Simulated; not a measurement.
## Where H_N puts its levels in the gap of GaN (F-43m)

Charge states of H_N in GaN (F-43m), set against the band edges. Model: a cell of 54 host atoms with 1 N taken out and 1 H put in.

Main program and level: unnamed code; place-levels on PBE runs: charge-transition levels and formation energies with image-charge correction and potential alignment at the atomic sites; PAW set soft_1.

### Step 1. The structure

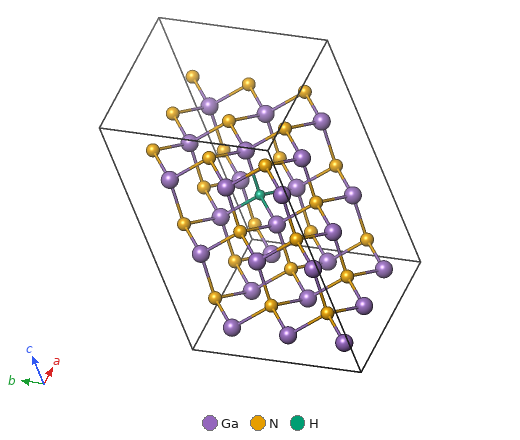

Start, viewed from a free direction; gallium purple, nitrogen orange, hydrogen teal.

The cell holds 54 atoms: 27 Ga, 26 N and 1 H. Its edges and angles: a = 9.650 Å, b = 9.650 Å, c = 9.650 Å, α = 60.0°, β = 60.0°, γ = 60.0°. It derives from GaN (space group F-43m). Nearest the centre at fractional (0.417, 0.417, 0.417): H28 at 0.00 Å, Ga33 at 1.97 Å, Ga45 at 1.97 Å, Ga29 at 1.97 Å, Ga27 at 1.97 Å, N46 at 3.22 Å, N34 at 3.22 Å, N40 at 3.22 Å.

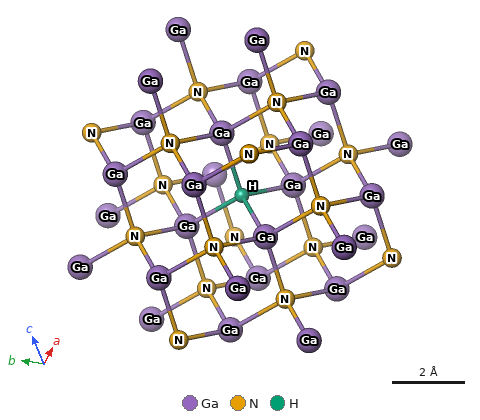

The atoms within 5 Å of the centre.

As a file:

```xyz
54
Lattice="0.0000 6.8233 6.8233 6.8233 0.0000 6.8233 6.8233 6.8233 0.0000" Properties=species:S:1:pos:R:3 pbc="T T T"
Ga    0.0000    0.0000    0.0000
N     1.1372    1.1372    1.1372
Ga    2.2744    2.2744    0.0000
N     3.4116    3.4116    1.1372
Ga    4.5488    4.5488    0.0000
N     5.6861    5.6861    1.1372
Ga    2.2744    0.0000    2.2744
N     3.4116    1.1372    3.4116
Ga    4.5488    2.2744    2.2744
N     5.6861    3.4116    3.4116
Ga    6.8233    4.5488    2.2744
N     7.9605    5.6861    3.4116
Ga    4.5488    0.0000    4.5488
N     5.6861    1.1372    5.6861
Ga    6.8233    2.2744    4.5488
N     7.9605    3.4116    5.6861
Ga    9.0977    4.5488    4.5488
N    10.2349    5.6861    5.6861
Ga    0.0000    2.2744    2.2744
N     1.1372    3.4116    3.4116
Ga    2.2744    4.5488    2.2744
N     3.4116    5.6861    3.4116
Ga    4.5488    6.8233    2.2744
N     5.6861    7.9605    3.4116
Ga    2.2744    2.2744    4.5488
N     3.4116    3.4116    5.6861
Ga    4.5488    4.5488    4.5488
H     5.6861    5.6861    5.6861
Ga    6.8233    6.8233    4.5488
N     7.9605    7.9605    5.6861
Ga    4.5488    2.2744    6.8233
N     5.6861    3.4116    7.9605
Ga    6.8233    4.5488    6.8233
N     7.9605    5.6861    7.9605
Ga    9.0977    6.8233    6.8233
N    10.2349    7.9605    7.9605
Ga    0.0000    4.5488    4.5488
N     1.1372    5.6861    5.6861
Ga    2.2744    6.8233    4.5488
N     3.4116    7.9605    5.6861
Ga    4.5488    9.0977    4.5488
N     5.6861   10.2349    5.6861
Ga    2.2744    4.5488    6.8233
N     3.4116    5.6861    7.9605
Ga    4.5488    6.8233    6.8233
N     5.6861    7.9605    7.9605
Ga    6.8233    9.0977    6.8233
N     7.9605   10.2349    7.9605
Ga    4.5488    4.5488    9.0977
N     5.6861    5.6861   10.2349
Ga    6.8233    6.8233    9.0977
N     7.9605    7.9605   10.2349
Ga    9.0977    9.0977    9.0977
N    10.2349   10.2349   10.2349
```

Screening for the image-charge correction: ε∞ = 6.00, ε0 = 10.56, computed on the host (DFPT, PBEsol, on the r2SCAN cell), and a cell off the functional's own equilibrium shifts the ionic part.

The cell's shortest repeat is 9.6 Å.

### Step 2. Charge states

A transition level is the Fermi level at which two charge states cost the same, so each charge needs its own total energy, at its own relaxed structure.

Random displacements of about 0.05 Å break the site symmetry at the start, so that the relaxation can reach a distorted minimum if there is one. Forces are taken at the zone centre alone. The cell holds 1 electron more than the neutral one, with a uniform background that keeps it neutral on the whole. The electron count is odd, so at least one spin is unpaired; this run locks the moment at 1 μB.

The sampling was tested on the host first: at the k-points planned (1x1x1 Gamma-centred) its energy lies 0.147 eV an atom from the dense-mesh value, so the final energies take a denser sampling.

One of the inputs; charge, spin and start change from state to state.

File qm1_M1.relax_smeared/input.yaml:

```yaml
crystal:
  lattice:
    - [0.0, 2.27442012, 2.27442012]
    - [2.27442012, 0.0, 2.27442012]
    - [2.27442012, 2.27442012, 0.0]
  atoms:
    - { symbol: Ga, position: [0.0, 0.0, 0.0] }
    - { symbol: "N", position: [0.25, 0.25, 0.25] }
  supercell: [3, 3, 3]
  defects: [{ substitution: { at: 27, symbol: H } }]
total_charge: -1
basis:
  ecutwfc: 420
  xc_grid: 2
hamiltonian:
  xc: pbe
  pseudopotentials: { kind: paw, paw: { folder: soft_1 } }
kpoints:
  mp_grid: { grid: [1, 1, 1] }
magnetization:
  spin_polarized: true
  initial_magnetization: 1
  spin_locking: { lock_magnetization: hard }
scf:
  occupations: { method: fermi_dirac, width: 0.01 }
  max_iter: 100
output:
  forces: true
  charged_corrections: { epsilon: 6.0, static_epsilon: 10.56 }
relax:
  f_tol: 0.01
  max_steps: 80
  random_displacement: { amplitude: 0.05, seed: 7823 }
checkpoint:
  write: "../qm1_M1.relax_smeared.run"
  compress: false
  write_wavefunctions: true
  write_every: 100000
```

Run with:

```console
> dft run input.yaml --threads 4 --pin off --max-ram 7536MiB --backend cpu --events-out ev --progress --plain --runs-dir out
```

The relaxed structure is kept and the sampling changed to a 2×2×2 shifted mesh.

The run of this state that the levels use, under PBE:

File qm1_M1.point/input.yaml:

```yaml
crystal:
  checkpoint: "../qm1_M1.relax_smeared.run"
  host: checkpoint
total_charge: -1
basis:
  ecutwfc: 420
  xc_grid: 2
hamiltonian:
  xc: pbe
  pseudopotentials: { kind: paw, paw: { folder: soft_1 } }
kpoints:
  mp_grid: { grid: [2, 2, 2], shift: [0.5, 0.5, 0.5] }
magnetization:
  spin_polarized: true
  initial_magnetization: 1
  spin_locking: { lock_magnetization: hard }
scf:
  occupations: { method: fermi_dirac, width: 0.01 }
  max_iter: 100
output:
  forces: true
  eigenvalues: true
  charged_corrections:
    epsilon: 6.0
    static_epsilon: 10.56
    defect_position: [0.416667, 0.416667, 0.416667]
  eigenstates: { localisation: true }
  populations: true
  efg: {}
  band_densities: [{ bands: [v1, v1] }, { bands: [c1, c1] }]
  write_density: true
  write_potential: true
  volumetric_format: npy
checkpoint:
  read: "../qm1_M1.relax_smeared.run"
  write: "../qm1_M1.point.run"
  compress: false
  write_wavefunctions: false
  write_every: 100000
```

Relaxations under PBE at the zone centre alone; times on 4 threads of Arm Neoverse V1, shared host:

```csv
charge,moment (μB),occupations,outcome,steps,largest displacement against the far atoms (Å),time
−1,1,fermi-dirac,converged,15,1.46,3 min
+1,1,fermi-dirac,converged,6,0.20,68 s
```

Single points under PBE at a 2×2×2 shifted mesh; times on 4 threads of Arm Neoverse V1, shared host:

```csv
charge,moment (μB),occupations,outcome,time
−1,1,fermi-dirac,converged,2.5 min
+1,1,fermi-dirac,converged,3 min
```

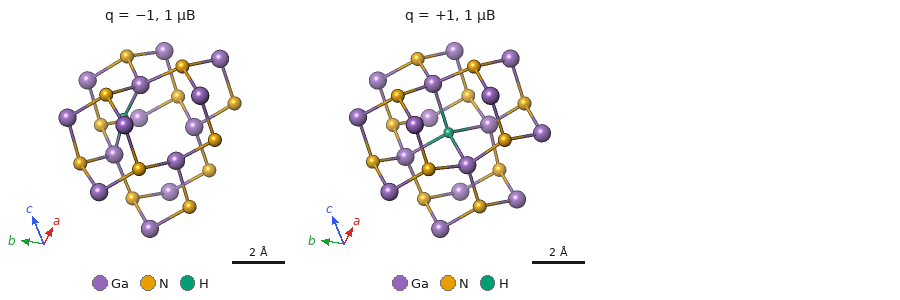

The structures near the centre after relaxation with PBE, by charge. H lies hidden behind other atoms in this view.

Distances (Å) from H28 to the nearest atoms after relaxation with PBE:

```csv
charge,moment (μB),1.,2.,3.,4.,5.,6.
−1,1,Ga 1.68,Ga 1.68,N 2.50,N 2.50,N 2.50,N 2.50
+1,1,Ga 2.17,Ga 2.17,Ga 2.17,Ga 2.17,N 3.21,N 3.21
```

### Step 3. Levels against the band edges, PBE

A charged cell interacts with its images and the background, and its potential has another zero than the host's. place-levels removes the first by a point-charge model, screened by the static dielectric constant since the ions have relaxed around the charge, and the second by comparing potentials at atoms far from the defect.

The host is a run of the defect-free crystal in the same cutoffs, grids and k-points, so that basis and sampling errors cancel in part in the differences. The host is run in a cell of 2 atoms on a matching mesh. Its band edges are searched through the zone by a band path, so the gap is smaller than, or equal to, that on the mesh. Chemical potentials are energies per atom of N (N2 molecule) and H (H2 molecule), run with the same functional and cutoff.

File levels.point.yaml:

```yaml
host:
  run: host.point.run
states: [qm1_M1.point.run, qp1_M1.point.run]
geometry_from:
  qm1_M1.point.run: qm1_M1.relax_smeared.run
  qp1_M1.point.run: qp1_M1.relax_smeared.run
chemical_potentials:
  "N":
    energy: -384.01636
    dataset: "<sha256 of the dataset>"
  H:
    energy: -15.871965
    dataset: "<sha256 of the dataset>"
epsilon: 6.0
static_epsilon: 10.56
vertical:
  - { from: qm1_M1.point.run, to: qm1_M1.point_neutral.run }
  - { from: qp1_M1.point.run, to: qp1_M1.point_neutral.run }
```

Run with:

```console
> dft place-levels levels.point.yaml -- --threads 4 --pin off --max-ram 7536MiB
```

Numbers of over 12 decimals in the logs are rounded to 6 here.

The program printed:

```text
[... repeated set-up lines and file paths are left out, and long positions are rounded to six places ...]
(+1/-1) 1.625 eV above the valence edge (+2.015 eV without the band-filling correction), in the conduction band
formation energy of charge +1: +2.545 eV with the Fermi level at the valence edge
formation energy of charge -1: +5.795 eV with the Fermi level at the valence edge
vertical -1 to 0: no energy, since no alignment is typed
  the change from vertical[0].from (qm1_M1.point.run) to vertical[0].to (qm1_M1.point_neutral.run): by its potential at epsilon 6 it stands at 0.392 0.426 0.425, with an rms radius of about 3.2 Å (1.8 1.9 1.9 Å across the planes of the cell's vectors); [...]
vertical +1 to 0: no energy, since no alignment is typed
  the change from vertical[1].from (qp1_M1.point.run) to vertical[1].to (qp1_M1.point_neutral.run): by its potential at epsilon 6 it stands at 0.405 0.405 0.405, with an rms radius of about 3.6 Å (2.1 2.1 2.1 Å across the planes of the cell's vectors); [...]
  edges by pbe, gap 1.541 eV; the host is sampled to repeats of 19.30 Å
  the defect's cells are sampled to repeats of 19.30 Å, like sampling
  charge +1: -112172.1890 eV with its correction of +0.062 eV, at epsilon 10.56, aligned at sites: -0.1668 eV, mean over 19 atomic sites at or beyond 4.82 Å from the defect at [0.4167, 0.4167, 0.4167], with +0.000000 for the charge's moments and without [...]
  charge -1: -112149.7109 eV with its correction of +0.326 eV, at epsilon 10.56, aligned at sites: -0.0970 eV, mean over 19 atomic sites at or beyond 4.82 Å from the defect at [0.4167, 0.4167, 0.4167], with +0.000000 for the charge's moments and without [...]
  of states[1] (qp1_M1.point.run): it parts from the run at its places by a charge that spreads by about 2.1 Å along one vector (1.4 Å or more is wide), by its potential at epsilon 6, taken for that of held ions (one typed too small widens it), where the cell [...]
  of states[0] (qm1_M1.point.run): it parts from the run at its places by a charge that spreads by about 1.9 Å along one vector (1.4 Å or more is wide), by its potential at epsilon 6, taken for that of held ions (one typed too small widens it), where the cell [...]
  of vertical[0].from (qm1_M1.point.run): its moments are held at its close (magnetization.spin_locking), by a field of 0.264 eV a Bohr magneton, and its energy and levels are of the state that this holds: a run that lets them go can end lower; [...]
  of vertical[1].from (qp1_M1.point.run): its moments are held at its close (magnetization.spin_locking), by a field of 0.111 eV a Bohr magneton, and its energy and levels are of the state that this holds: a run that lets them go can end lower; [...]
```

Elapsed: 0.3 s, on 4 threads of Arm Neoverse V1, shared host.

Levels between the charges placed, in eV above the valence top:

```csv
,gap (eV),(+1/−1)
PBE,1.54,1.63
```

Corrections by state:

```csv
charge,moment (μB),image terms and alignment (eV),band filling (eV),ε used,"over the lowest of its charge, as the program ranks them, band filling apart (eV)"
+1,1.0,0.062,-,10.56,0.000
−1,1.0,0.326,-0.780,10.56,0.000
```

The charged structures listed were also run neutral, and place-levels reads from each pair, by the potential or the spins, how wide the charge is by which they differ; that can be the carrier of either run.

```csv
charge,rms radius (Å),spread where it is widest against the cell (Å),wide from (Å),reading
+1,3.6,2.07,1.36,wide
−1,3.2,1.86,1.36,wide
```

The neutral runs of these pairs need not share the spin of the lowest neutral state, and very wide values only mean spread over the cell.

From the program's caveats on the states, each cut to its opening words:

- charge +1 (1 μB): it parts from the run at its places by a charge that spreads by about 2.1 Å along one vector (1.4 Å or more is wide), by its potential at epsilon 6, taken for [...]
- charge +1 (1 μB): its alignment with the host at atomic sites is doubtful: the mean over the far sites moves by -0.1350 eV from their farther parts to their nearer, more than [...]
- charge +1 (1 μB): the host's ions (past the first shell or, of a walk that freed a part, those that it held) aren't shown at rest: they stand up to 0.024 Å off their sites, 0.97 [...]
- charge +1 (1 μB): its moments are held at its close (magnetization.spin_locking), by a field of 0.111 eV a Bohr magneton, and its energy and levels are of the state that this [...]
- charge −1 (1 μB): it parts from the run at its places by a charge that spreads by about 1.9 Å along one vector (1.4 Å or more is wide), by its potential at epsilon 6, taken for [...]
- charge −1 (1 μB): a band-filling correction moves a carrier to the host's band edge, which changes its energy by -0.780 eV
- charge −1 (1 μB): the host's ions (past the first shell or, of a walk that freed a part, those that it held) aren't shown at rest: they stand up to 0.084 Å off their sites, 0.39 [...]
- charge −1 (1 μB): its moments are held at its close (magnetization.spin_locking), by a field of 0.264 eV a Bohr magneton, and its energy and levels are of the state that this [...]

The host's formation energy from the elements is -0.436 eV per atom; it sets how far the chemical potentials can move.

Limit set by the element alone; other compounds of these elements are not counted. Chemical potentials from the elements' reference states: Ga 0.00 eV, N -0.87 eV, H 0.00 eV. Formation energy by charge state (Ga-rich; gap 1.54 eV):

```csv
charge,at valence top (eV),at conduction bottom (eV),correction included (eV)
+1,1.67,3.21,0.06
−1,4.92,3.38,-0.45
```

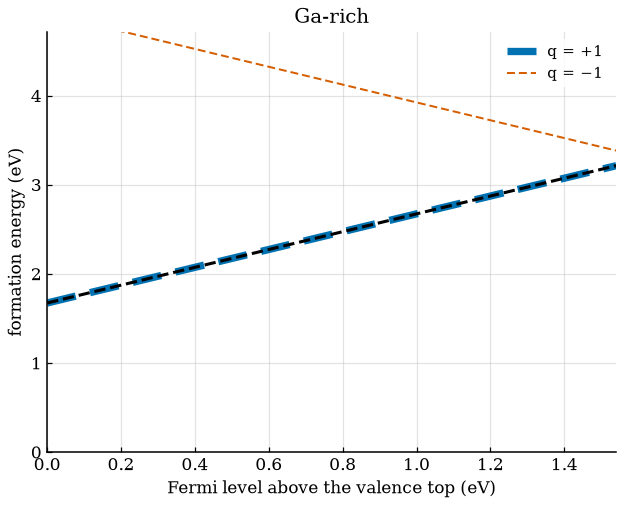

Formation energy against Fermi level; the thick line follows the lowest charge state.

Limit set by the element alone; other compounds of these elements are not counted. Chemical potentials from the elements' reference states: N 0.00 eV, Ga -0.87 eV, H 0.00 eV. Formation energy by charge state (N-rich; gap 1.54 eV):

```csv
charge,at valence top (eV),at conduction bottom (eV),correction included (eV)
+1,2.54,4.09,0.06
−1,5.80,4.25,-0.45
```

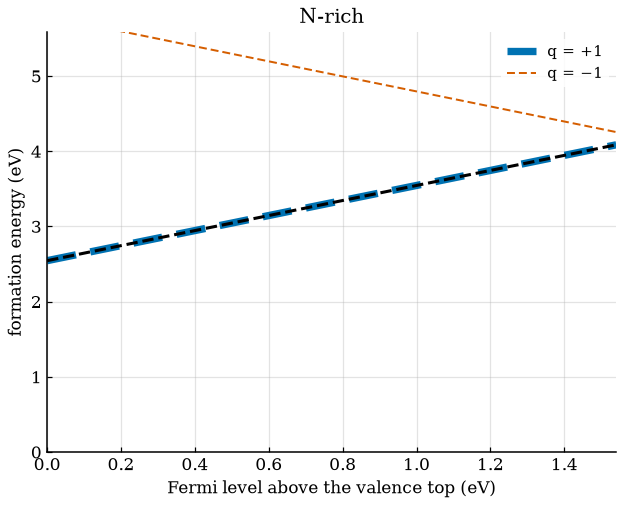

Formation energy against Fermi level; the thick line follows the lowest charge state.

Charge transition levels, in eV, zero at the valence-band top of the host:

```csv
,conduction bottom,valence top
H_N,1.54,0.00
```

```csv
,level,energy (eV)
H_N,(+1/−1),1.63
```

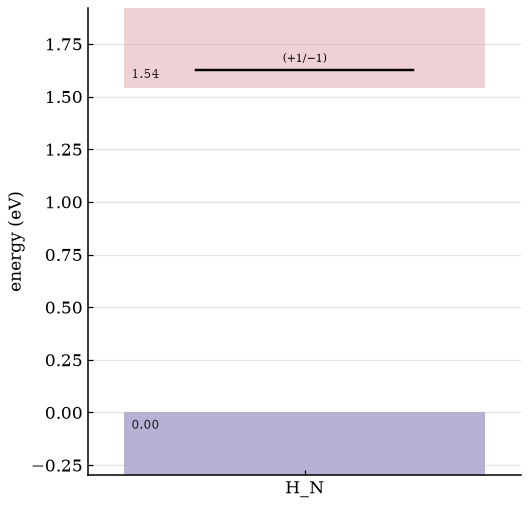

Charge transition levels. Shaded: valence and conduction bands.

### Step 4. Summary of results

| Quantity | Value |
| --- | --- |
| gap of the host | 1.54 eV (PBE) |
| level (plus 1/minus 1) | 1.63 eV above the valence top, past the conduction bottom (2.02 eV above the valence top without the band-filling term) |
| lowest of the charges placed, just above the valence top (0.02 eV) | +1 |
| lowest of the charges placed, just below the conduction bottom (0.02 eV) | +1 |
| lowest formation energy at mid-gap of the charges run, Ga-rich | 2.44 eV |
| lowest formation energy at mid-gap of the charges run, N-rich | 3.31 eV |

Of the charges placed (−1 and +1), +1 is the lowest from 0.02 eV above the valence top to 0.02 eV below the conduction bottom, a gap of 1.54 eV. Charge 0 is missing from the list. Charges above +1 were not placed, so these runs say nothing of levels that involve them. States placed: +1 at 1 μB; −1 at 1 μB. Other spin states or structures, where not listed, weren't placed. The program finds carriers beyond a band edge of the host and adds a band-filling term at charge −1 (-0.78 eV); steps to such a charge show no bound level, and a defect level inside a band would be read the same way. At charge −1 the atom put in ends up to 1.4 Å from its starting place, so the name tells the start alone and the levels can join different sites. H is taken at its element; compounds, which aren't counted here, bound the chemical potentials and would shift these formation energies. The program doubts the alignment of potentials for at least one state, a sign that the cell is small. Limits: PBE makes the gap too small and tends to spread out bound carriers; where a gas molecule sets a chemical potential or the host's formation energy, its binding is uncorrected; force components of up to 0.62 eV/Å remain in a run at the final settings.

[Logs are printed without paths, hosts, clocks, repeated set-up lines and the standing remarks that a program may print on its own settings, such as how far it seeks lower states.]

[Hosts, paths, dates, database ids (printed as entryN), source tags and the programs' standing remarks are cut or masked in the printed files.]

[Where a table of states has a column of steps, it counts the stored structures, which are thinned; the runs took as many ionic steps or more.]

[A defect's name tells the site on which it was built; relaxed atoms can leave that site.]

[For some hosts the program warned that the k-mesh of the response run may be too coarse for force constants and the static dielectric constant; such warnings are not shown here.]
